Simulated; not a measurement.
# The crystal structure of Ba₂NF

Ba₂NF, trigonal, space group R3̄m (No. 166), with a = 3.946 Å and c = 19.829 Å. Cell and atoms were relaxed with PBEsol.

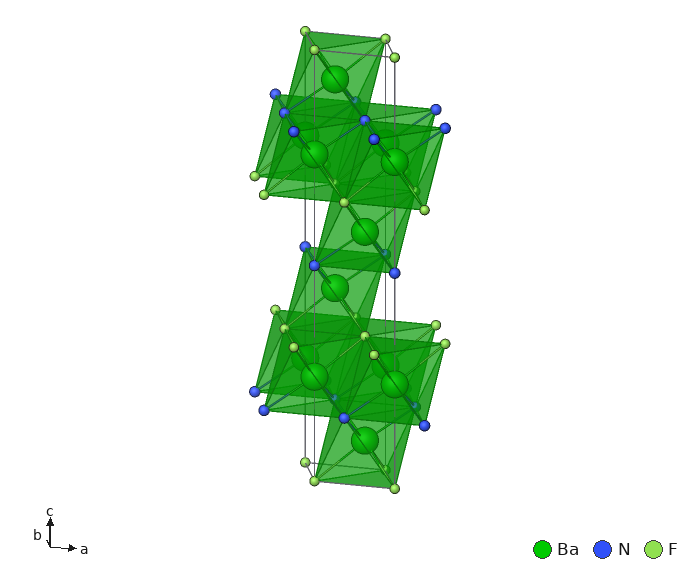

The Ba atoms sit inside the shaded polyhedra. The frame is the conventional cell. Atoms beyond the cell are drawn where they complete the neighbours of those inside.

Around each Ba lie three N and three F, at the corners of a distorted octahedron, three at 2.73 Å and three at 2.91 Å. Each N is bound to six Ba. Each F is bound to six Ba. Taken together, the bonds run through the whole crystal in three dimensions.

The conventional cell holds 3 formula units in 267.3 Å³, which makes a density of 5.73 g/cm³. The structure is taken as given: this run doesn't tell whether it is the form that the compound takes at room conditions.

The run (cell relaxation, PBEsol, Ba2NF, 4 atoms, k-mesh 8×8×8, cutoff 420 eV) took 16 s on 4 threads of Arm Neoverse V2, shared host.
